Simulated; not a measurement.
# AlF₂ (quartet): one geometry, many settings at a displaced geometry (v1)

Aim: run AlF₂ (quartet) at one geometry under a spread of methods and options, and see what each costs and gives.

Program: an electronic-structure code, Gaussian basis. Level of theory: the settings change from run to run. These are calculated values, not measurements.

43 further runs of the same task are left out: 16 for a known fault of the program, 17 that didn't finish, 10 set aside as unsound or not needed.

### 1 What is computed

The geometry is a PBE0/def2-TZVP stationary point (not a proven minimum) with its atoms shifted at random (size 0.040 Å).

3 atoms, charge 0, spin multiplicity 4.

Atoms are counted from 1 here; the program's logs count them from 0.

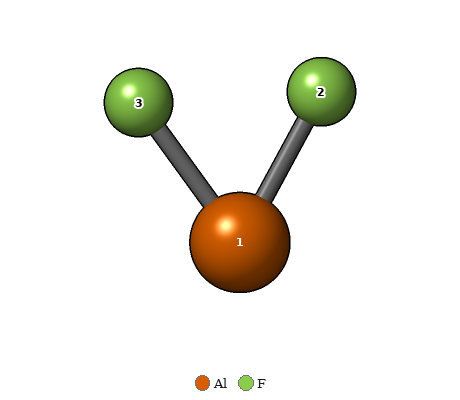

The structure; aluminium orange, fluorine green; atoms are numbered from 1 in the order of the file.

### 2 CASSCF(5,5)/6-31G

The input, in.yaml:

```yaml
crystal:
  periodic: [false, false, false]
  atoms:
    - {symbol: Al, position_ang: [-0.013537, -0.896832, 0.018422]}
    - {symbol: F, position_ang: [-0.014370, 0.607804, -0.976958]}
    - {symbol: F, position_ang: [0.033594, 0.665877, 0.950795]}
basis:
  gaussian: {orbitals: 6-31G}
magnetization: {spin_polarized: false, initial_magnetization: 3}
correlation: {active_space: {window: {electrons: 5, orbitals: 5}}}
```

On the command line:

```
$ dft run in.yaml --threads 1 --pin off --events-out ev --progress --plain --max-ram 2393MiB
```

Standard output:

```text
Functional definition: HF
  name "HF"
  cite "Fock, Z. Phys. 61, 126 (1930) doi:10.1007/BF01340294"
  parent pbe
  exchange = exact_x
  correlation = 0
298 factors; integrals over basis functions are off by at most 2.3e-4 eV
mean field evaluation 1: about -11987.7449 eV, gradient 1.4e1 eV
mean field evaluation 2: about -11987.9501 eV, gradient 1.5e1 eV
mean field evaluation 4: about -11989.1193 eV, gradient 1.5e0 eV
mean field evaluation 8: about -11989.1433 eV, gradient 3.3e-1 eV
mean field evaluation 16: about -11989.3636 eV, gradient 3.3e-2 eV
mean field evaluation 32: about -11988.2497 eV, gradient 3.2e-3 eV
mean field evaluation 64: about -11988.1944 eV, gradient 1.5e0 eV
mean field evaluation 96: about -11989.2924 eV, gradient 2.4e-1 eV
mean field evaluation 128: about -11989.2378 eV, gradient 1.3e0 eV
mean field evaluation 160: about -11987.8971 eV, gradient 4.2e0 eV
mean field -11989.36365099 eV, -440.6009874915 hartree, gradient 2.7e-6 eV, S^2 3.750000; 14 other end points of the search recorded, 0 dependent functions left out
reference -11989.36365099 eV, -440.6009874915 hartree; 17, 14 occupied and 14, 17 virtual orbitals, 298 factors
state -11989.92915794 eV, -440.6217694884 hartree
Total energy: -11989.92915794 eV, -440.6217694884 hartree
```

It took 2.2 s on 1 thread of Arm Neoverse V2, shared host.

From the report: 25 determinants; active occupations 1.98, 1.00, 1.00, 1.00, 0.02.

### 3 NEVPT2(7,8)/6-31G

in.yaml, as its differences from that of step 2:

```diff
@@ -9,2 +9,2 @@
 magnetization: {spin_polarized: false, initial_magnetization: 3}
-correlation: {active_space: {window: {electrons: 5, orbitals: 5}}}
+correlation: {method: sc_nevpt2, electrons: outside_noble_gas, active_space: {window: {electrons: 7, orbitals: 8}}}
```

Launched as before.

Standard output, cut to the lines that bear on the results:

```text
Functional definition: HF
  name "HF"
  cite "Fock, Z. Phys. 61, 126 (1930) doi:10.1007/BF01340294"
  parent pbe
[...]
298 factors; integrals over basis functions are off by at most 2.3e-4 eV
[...]
mean field -11989.36365099 eV, -440.6009874915 hartree, gradient 2.7e-6 eV, S^2 3.750000; 14 other end points of the search recorded, 0 dependent functions left out
reference -11989.36365099 eV, -440.6009874915 hartree; 17, 14 occupied and 14, 17 virtual orbitals, 298 factors
state -11991.14932365 eV, -440.6666097513 hartree
state -11991.14932365 eV, -440.6666097513 hartree; corrected -11996.18089427 eV, -440.8515165609 hartree
Total energy: -11996.18089427 eV, -440.8515165609 hartree
```

Run time: 12 s. Hardware: 1 thread of Arm Neoverse V2, shared host.

From the report: 882 determinants; active occupations 1.98, 1.97, 1.01, 1.00, 1.00, 0.02, 0.01, 0.00.

### 4 CISD/cc-pVDZ

The input, in.yaml:

```yaml
crystal:
  periodic: [false, false, false]
  atoms:
    - {symbol: Al, position_ang: [-0.013537, -0.896832, 0.018422]}
    - {symbol: F, position_ang: [-0.014370, 0.607804, -0.976958]}
    - {symbol: F, position_ang: [0.033594, 0.665877, 0.950795]}
basis:
  gaussian: {orbitals: cc-pVDZ}
magnetization: {spin_polarized: false, initial_magnetization: 3}
correlation: {active_space: {ras: {orbitals: [7, 3, 29], electrons: 17, max_holes: 2, max_particles: 2}, fixed_orbitals: true}}
scf: {lower_state_search: off}
```

Same command.

Standard output, cut to the lines that bear on the results:

```text
Functional definition: HF
  name "HF"
  cite "Fock, Z. Phys. 61, 126 (1930) doi:10.1007/BF01340294"
  parent pbe
[...]
443 factors; integrals over basis functions are off by at most 5.4e-4 eV
[...]
mean field -11991.23405663 eV, -440.6697236309 hartree, gradient 8.7e-7 eV, S^2 3.750000; 0 other end points of the search recorded, 0 dependent functions left out
reference -11991.23405663 eV, -440.6697236309 hartree; 17, 14 occupied and 29, 32 virtual orbitals, 443 factors
state -12001.37486039 eV, -441.0423912953 hartree
Total energy: -12001.37486039 eV, -441.0423912953 hartree
Checks for a lower state left out: stability, starts, cluster_reference, orbital_swaps, neighbouring_geometries, increment
```

Run time: 39 s. Hardware: 1 thread of Arm Neoverse V2, shared host.

From the report: 271,120 determinants.

### 5 All runs side by side

```
            level         correlated  functions  energy (eV)   time
CASSCF(5,5)/6-31G                            31  -11989.9292  2.2 s
NEVPT2(7,8)/6-31G  outside noble gas         31  -11996.1809   12 s
     CISD/cc-pVDZ  outside noble gas         46  -12001.3749   39 s
```

### 6 Results

```
quantity                     value
    runs                         3
quickest  CASSCF(5,5)/6-31G, 2.2 s
 slowest        CISD/cc-pVDZ, 39 s
```

Total energies in different bases, with other cores or another treatment of relativity can't be set against each other. CISD/cc-pVDZ took 18 times as long as CASSCF(5,5)/6-31G; the jobs differ in more than the method.
